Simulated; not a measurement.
# NH₃O (triplet): correlated methods under varied settings at distance O1–H3 along a hydrogen transfer = 1.111 Å

What do other methods and options give for NH₃O (triplet) at this geometry, and how long do they take?

Computed with an electronic-structure code, Gaussian basis. Level: the settings change from run to run.

5 further runs of the same task are left out: 5 that didn't finish.

### 1 The geometry

The geometry derives from fragments relaxed apart (PBE0/def2-TZVP) and kept rigid, so it is no stationary point. A hydrogen atom is moved between rigid fragments.

5 atoms, charge 0, spin multiplicity 3.

Atoms are counted from 1 here; the program's logs count them from 0.

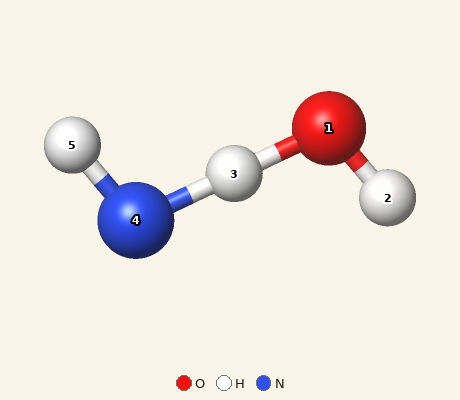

The geometry (oxygen red, hydrogen white, nitrogen blue); atoms are numbered from 1 in the order of the file.

### 2 BCCD(T) on ROHF/STO-3G

Input file in.yaml:

```yaml
crystal:
  periodic: [false, false, false]
  atoms:
    - {symbol: O, position_ang: [-1.063669, 0.002370, 0.000000]}
    - {symbol: H, position_ang: [-1.312978, 0.928945, 0.000000]}
    - {symbol: H, position_ang: [0.047331, 0.002370, 0.000000]}
    - {symbol: N, position_ang: [1.200331, 0.002370, 0.000000]}
    - {symbol: H, position_ang: [1.469413, -1.001857, 0.000000]}
basis:
  gaussian: {orbitals: STO-3G, fitting: {mean_field: def2-universal-jkfit}}
magnetization: {spin_polarized: false, initial_magnetization: 2}
correlation: {method: bccd_t, electrons: outside_noble_gas}
```

The run is started by

```
dft run in.yaml --threads 1 --pin off --events-out ev --progress --plain --max-ram 2393MiB
```

What it wrote, shortened:

```text
Functional definition: HF
  name "HF"
  cite "Fock, Z. Phys. 61, 126 (1930) doi:10.1007/BF01340294"
  parent pbe
[...]
208 factors; integrals over basis functions are off by at most 5.1e-3 eV
[...]
mean field -3514.43761804 eV, -129.1532002914 hartree, gradient 3.3e-6 eV, S^2 2.000000; 9 other end points of the search recorded, 0 dependent functions left out
[...]
determinant -3514.43761804 eV, -129.1532002914 hartree, with singles and doubles -3517.20394365 eV, -129.2548608825 hartree
determinant -3513.45721290 eV, -129.1171710672 hartree, with singles and doubles -3515.49523850 eV, -129.1920671264 hartree
determinant -3511.61396527 eV, -129.0494329661 hartree, with singles and doubles -3513.46699977 eV, -129.1175307280 hartree
determinant -3511.28301571 eV, -129.0372707943 hartree, with singles and doubles -3513.58851993 eV, -129.1219965115 hartree
2 core orbitals not correlated: weight in the atoms' cores, before any rotation towards them, 1.000 or more for the frozen orbitals, at most 0.000 for the correlated occupied ones
reference -3514.43761804 eV, -129.1532002914 hartree; 8, 6 occupied and 3, 5 virtual orbitals, 208 factors
second order -1.80528604 eV of doubles, -0.24018672 eV of singles
cycle   1  -2.77313589 eV  change   -6.8e-3 eV  update   6.2e-3
[...]
cycle  10  -2.76618025 eV  change    6.1e-6 eV  update   1.1e-5
perturbative correction -0.01674934 eV, -0.0006155269 hartree
Total energy: -3517.22054763 eV, -129.2554710675 hartree
```

It took 0.39 s on 1 thread of Arm Neoverse V1, shared host.

From the report: correlation -2.7829 eV; largest double amplitude 0.09.

### 3 HF/6-31G*

in.yaml: that of step 2 with these lines changed.

```diff
@@ -9,4 +9,6 @@
 basis:
-  gaussian: {orbitals: STO-3G, fitting: {mean_field: def2-universal-jkfit}}
+  gaussian: {orbitals: "6-31G*"}
 magnetization: {spin_polarized: false, initial_magnetization: 2}
-correlation: {method: bccd_t, electrons: outside_noble_gas}
+hamiltonian: {xc: hf}
+scf: {lower_state_search: off}
+output: {orbitals: {seedname: orbitals}}
```

The command is unchanged.

What it wrote:

```text
Functional definition: HF
  name "HF"
  cite "Fock, Z. Phys. 61, 126 (1930) doi:10.1007/BF01340294"
  parent pbe
  exchange = exact_x
  correlation = 0
these checks for a lower state are left out or cut short: stability, starts, cluster_reference, orbital_swaps, neighbouring_geometries, increment
357 factors; integrals over basis functions are off by at most 8.3e-4 eV
mean field evaluation 1: about -3559.6759 eV, gradient 3.0e1 eV
mean field evaluation 2: about -3559.6779 eV, gradient 3.0e1 eV
mean field evaluation 4: about -3561.5672 eV, gradient 4.4e0 eV
mean field evaluation 8: about -3561.6568 eV, gradient 3.5e-1 eV
mean field -3561.65939399 eV, -130.8885685498 hartree, gradient 6.8e-6 eV, S^2 2.000000; 0 other end points of the search recorded, 0 dependent functions left out
reference -3561.65939399 eV, -130.8885685498 hartree; 10, 8 occupied and 26, 28 virtual orbitals, 357 factors
Total energy: -3561.65939399 eV, -130.8885685498 hartree
Checks for a lower state left out: stability, starts, cluster_reference, orbital_swaps, neighbouring_geometries, increment
```

Run time: 0.12 s. Hardware: 1 thread of Arm Neoverse V1, shared host.

### 4 HF/cc-pVDZ

in.yaml: that of step 3 with these lines changed.

```diff
@@ -9,6 +9,5 @@
 basis:
-  gaussian: {orbitals: "6-31G*"}
-magnetization: {spin_polarized: false, initial_magnetization: 2}
+  gaussian: {orbitals: cc-pVDZ}
+magnetization: {spin_polarized: true, initial_magnetization: 2}
 hamiltonian: {xc: hf}
-scf: {lower_state_search: off}
-output: {orbitals: {seedname: orbitals}}
+output: {forces: true, orbitals: {seedname: orbitals}}
```

Launched as before.

What it wrote, shortened:

```text
Functional definition: HF
  name "HF"
  cite "Fock, Z. Phys. 61, 126 (1930) doi:10.1007/BF01340294"
  parent pbe
[...]
397 factors; integrals over basis functions are off by at most 1.4e-3 eV
[...]
mean field -3562.74188723 eV, -130.9283494426 hartree, gradient 2.2e-5 eV, S^2 2.038739; 1 other end points of the search recorded, 0 dependent functions left out
[...]
reference -3562.74188723 eV, -130.9283494426 hartree; 10, 8 occupied and 33, 35 virtual orbitals, 397 factors
Total energy: -3562.74188723 eV, -130.9283494426 hartree
Atom 0 at    -1.063669     0.002370     0.000000 Å, force    -0.308303    -0.165595    -0.000000 eV/Å
Atom 1 at    -1.312978     0.928945     0.000000 Å, force     0.558694    -0.425070     0.000000 eV/Å
Atom 2 at     0.047331     0.002370     0.000000 Å, force    -4.163492     0.559996     0.000000 eV/Å
Atom 3 at     1.200331     0.002370     0.000000 Å, force     4.327861    -0.477068    -0.000000 eV/Å
Atom 4 at     1.469413    -1.001857     0.000000 Å, force    -0.414760     0.507737     0.000000 eV/Å
Dipole moment:     0.310080    -0.000171     0.000000 e Å
```

It took 0.36 s on 1 thread of Arm Neoverse V1, shared host.

From the report: ⟨S²⟩ of the determinant 2.039 (pure triplet: 2.00).

### 5 CCSD on UHF/STO-3G

in.yaml: that of step 4 with these lines changed.

```diff
@@ -9,5 +9,6 @@
 basis:
-  gaussian: {orbitals: cc-pVDZ}
+  gaussian: {orbitals: STO-3G}
 magnetization: {spin_polarized: true, initial_magnetization: 2}
-hamiltonian: {xc: hf}
-output: {forces: true, orbitals: {seedname: orbitals}}
+correlation: {method: ccsd, electrons: valence}
+accuracy: high
+output: {forces: true}
```

Launched as before.

What it wrote, shortened:

```text
Functional definition: HF
  name "HF"
  cite "Fock, Z. Phys. 61, 126 (1930) doi:10.1007/BF01340294"
  parent pbe
[...]
202 factors; integrals over basis functions are off by at most 3.3e-8 eV
[...]
mean field -3514.90997126 eV, -129.1705589523 hartree, gradient 2.4e-8 eV, S^2 2.045546; 7 other end points of the search recorded, 0 dependent functions left out
determinant -3514.90997126 eV, -129.1705589523 hartree, with singles and doubles -3517.20346482 eV, -129.2548432859 hartree
determinant -3513.54024477 eV, -129.1202224323 hartree, with singles and doubles -3515.49023555 eV, -129.1918832715 hartree
determinant -3511.69078500 eV, -129.0522560391 hartree, with singles and doubles -3513.46258444 eV, -129.1173684679 hartree
determinant -3511.50034817 eV, -129.0452576149 hartree, with singles and doubles -3513.58774754 eV, -129.1219681267 hartree
2 core orbitals not correlated: weight in the atoms' cores, before any rotation towards them, 1.000 or more for the frozen orbitals, at most 0.000 for the correlated occupied ones
reference -3514.90997126 eV, -129.1705589523 hartree; 8, 6 occupied and 3, 5 virtual orbitals, 202 factors
second order -1.55990082 eV of doubles, -0.00000000 eV of singles
cycle   1  -2.29330864 eV  change    1.8e-4 eV  update   1.2e-3
[...]
cycle  21  -2.29376978 eV  change  -6.0e-10 eV  update  7.5e-10
[...]
Total energy: -3517.20374105 eV, -129.2548534371 hartree
Atom 0 at    -1.063669     0.002370     0.000000 Å, force    -2.018641    -4.931017     0.000000 eV/Å
Atom 1 at    -1.312978     0.928945     0.000000 Å, force    -0.429866     4.282665    -0.000000 eV/Å
Atom 2 at     0.047331     0.002370     0.000000 Å, force    -2.013255     0.244111     0.000000 eV/Å
Atom 3 at     1.200331     0.002370     0.000000 Å, force     4.232026     3.182985    -0.000000 eV/Å
Atom 4 at     1.469413    -1.001857     0.000000 Å, force     0.229736    -2.778745    -0.000000 eV/Å
Dipole moment:     0.051688    -0.025181     0.000000 e Å
```

It took 0.51 s on 1 thread of Arm Neoverse V1, shared host.

From the report: ⟨S²⟩ of the determinant 2.046 (pure triplet: 2.00); correlation -2.2938 eV; T1 0.014; largest double amplitude 0.09.

### 6 BCCD on ROHF/cc-pVDZ

in.yaml: that of step 5 with these lines changed.

```diff
@@ -9,6 +9,5 @@
 basis:
-  gaussian: {orbitals: STO-3G}
-magnetization: {spin_polarized: true, initial_magnetization: 2}
-correlation: {method: ccsd, electrons: valence}
+  gaussian: {orbitals: cc-pVDZ}
+magnetization: {spin_polarized: false, initial_magnetization: 2}
+correlation: {method: bccd, electrons: outside_noble_gas}
 accuracy: high
-output: {forces: true}
```

The command is unchanged.

What it wrote, shortened:

```text
Functional definition: HF
  name "HF"
  cite "Fock, Z. Phys. 61, 126 (1930) doi:10.1007/BF01340294"
  parent pbe
[...]
877 factors; integrals over basis functions are off by at most 3.3e-9 eV
[...]
mean field -3562.34583998 eV, -130.9137949745 hartree, gradient 1.7e-8 eV, S^2 2.000000; 6 other end points of the search recorded, 0 dependent functions left out
[...]
determinant -3562.34583998 eV, -130.9137949745 hartree, with singles and doubles -3572.37321467 eV, -131.2822941977 hartree
determinant -3560.82763266 eV, -130.8580018846 hartree, with singles and doubles -3570.15157087 eV, -131.2006502937 hartree
determinant -3559.67921322 eV, -130.8157982486 hartree, with singles and doubles -3570.35598444 eV, -131.2081623539 hartree
determinant -3559.29172503 eV, -130.8015583203 hartree, with singles and doubles -3569.27181069 eV, -131.1683197036 hartree
2 core orbitals not correlated: weight in the atoms' cores, before any rotation towards them, 1.000 or more for the frozen orbitals, at most 0.000 for the correlated occupied ones
reference -3562.34583998 eV, -130.9137949745 hartree; 8, 6 occupied and 33, 35 virtual orbitals, 877 factors
second order -9.10837509 eV of doubles, -0.19395278 eV of singles
cycle   1  -10.02210535 eV  change    5.3e-3 eV  update   1.7e-2
[...]
cycle  24  -10.02320321 eV  change   2.4e-10 eV  update   1.5e-9
Total energy: -3572.36904319 eV, -131.2821408985 hartree
```

Run time: 6.5 s. Hardware: 1 thread of Arm Neoverse V1, shared host.

From the report: correlation -10.0232 eV; largest double amplitude 0.04.

### 7 CISD/STO-3G

in.yaml: that of step 6 with these lines changed.

```diff
@@ -9,5 +9,6 @@
 basis:
-  gaussian: {orbitals: cc-pVDZ}
+  gaussian: {orbitals: STO-3G}
 magnetization: {spin_polarized: false, initial_magnetization: 2}
-correlation: {method: bccd, electrons: outside_noble_gas}
-accuracy: high
+correlation: {active_space: {ras: {orbitals: [6, 2, 3], electrons: 14, max_holes: 2, max_particles: 2}, fixed_orbitals: true}}
+scf: {lower_state_search: light}
+output: {forces: true}
```

The command is unchanged.

What it wrote, shortened:

```text
Functional definition: HF
  name "HF"
  cite "Fock, Z. Phys. 61, 126 (1930) doi:10.1007/BF01340294"
  parent pbe
[...]
172 factors; integrals over basis functions are off by at most 3.0e-5 eV
[...]
mean field -3514.43206002 eV, -129.1529960381 hartree, gradient 1.8e-6 eV, S^2 2.000000; 8 other end points of the search recorded, 0 dependent functions left out
reference -3514.43206002 eV, -129.1529960381 hartree; 10, 8 occupied and 3, 5 virtual orbitals, 172 factors
state -3517.10787869 eV, -129.2513305604 hartree
[...]
Total energy: -3517.10787869 eV, -129.2513305604 hartree
Atom 0 at    -1.063669     0.002370     0.000000 Å, force    -2.049705    -4.745625     0.000000 eV/Å
Atom 1 at    -1.312978     0.928945     0.000000 Å, force    -0.392925     4.113553    -0.000000 eV/Å
Atom 2 at     0.047331     0.002370     0.000000 Å, force    -1.807193     0.214924     0.000000 eV/Å
Atom 3 at     1.200331     0.002370     0.000000 Å, force     4.069410     3.029399    -0.000000 eV/Å
Atom 4 at     1.469413    -1.001857     0.000000 Å, force     0.180414    -2.612251    -0.000000 eV/Å
Dipole moment:     0.040680    -0.023194     0.000000 e Å
```

It took 0.39 s on 1 thread of Arm Neoverse V1, shared host.

From the report: 1,746 determinants.

### 8 CCSDT on ROHF/6-31G*

in.yaml: that of step 7 with these lines changed.

```diff
@@ -9,6 +9,5 @@
 basis:
-  gaussian: {orbitals: STO-3G}
+  gaussian: {orbitals: "6-31G*"}
 magnetization: {spin_polarized: false, initial_magnetization: 2}
-correlation: {active_space: {ras: {orbitals: [6, 2, 3], electrons: 14, max_holes: 2, max_particles: 2}, fixed_orbitals: true}}
+correlation: {method: ccsdt, electrons: outside_noble_gas}
 scf: {lower_state_search: light}
-output: {forces: true}
```

Launched as before.

What it wrote, shortened:

```text
Functional definition: HF
  name "HF"
  cite "Fock, Z. Phys. 61, 126 (1930) doi:10.1007/BF01340294"
  parent pbe
[...]
616 factors; integrals over basis functions are off by at most 2.3e-7 eV
[...]
mean field -3561.65942232 eV, -130.8885695908 hartree, gradient 6.8e-6 eV, S^2 2.000000; 5 other end points of the search recorded, 0 dependent functions left out
[...]
determinant -3561.65942232 eV, -130.8885695908 hartree, with singles and doubles -3571.06682192 eV, -131.2342851494 hartree
determinant -3560.14116863 eV, -130.8327747970 hartree, with singles and doubles -3568.78270891 eV, -131.1503455448 hartree
determinant -3558.56690856 eV, -130.7749218063 hartree, with singles and doubles -3567.91672590 eV, -131.1185212559 hartree
2 core orbitals not correlated: weight in the atoms' cores, before any rotation towards them, 1.000 or more for the frozen orbitals, at most 0.000 for the correlated occupied ones
reference -3561.65942232 eV, -130.8885695908 hartree; 8, 6 occupied and 26, 28 virtual orbitals, 616 factors
second order -8.51900234 eV of doubles, -0.19598304 eV of singles
cycle   1  -9.04445089 eV  change   -3.2e-1 eV  update   8.3e-2
[...]
cycle  21  -9.59161711 eV  change   -1.1e-6 eV  update   9.1e-7
Total energy: -3571.25103943 eV, -131.2410550181 hartree
```

Run time: 13 s. Hardware: 1 thread of Arm Neoverse V1, shared host.

From the report: correlation -9.5916 eV; T1 0.036; largest double amplitude 0.05.

### 9 The runs in one table

Where basis and cores are those of an earlier UCCSDT(Q)/cc-pVDZ run (-3572.6361 eV), and the state is the same kind, the miss against it is given.

```
                 level         correlated  functions  energy (eV)  from UCCSDT(Q) (meV)    time
BCCD(T) on ROHF/STO-3G  outside noble gas         13   -3517.2205                        0.39 s
             HF/6-31G*                            36   -3561.6594                        0.12 s
            HF/cc-pVDZ                            43   -3562.7419                9894.3  0.36 s
    CCSD on UHF/STO-3G            valence         13   -3517.2037                        0.51 s
  BCCD on ROHF/cc-pVDZ  outside noble gas         43   -3572.3690                 267.1   6.5 s
           CISD/STO-3G            valence         13   -3517.1079                        0.39 s
  CCSDT on ROHF/6-31G*  outside noble gas         36   -3571.2510                          13 s
```

### 10 Results

| quantity | value |
| --- | --- |
| runs | 7 |
| quickest | HF/6-31G*, 0.12 s |
| slowest | CCSDT on ROHF/6-31G*, 13 s |

**Reading.** Total energies in different bases, with other cores or another treatment of relativity can't be set against each other. CCSDT on ROHF/6-31G* took 109 times as long as HF/6-31G*; the jobs differ in more than the method. Hartree-Fock, CASSCF and CASCI lack dynamic correlation by design.
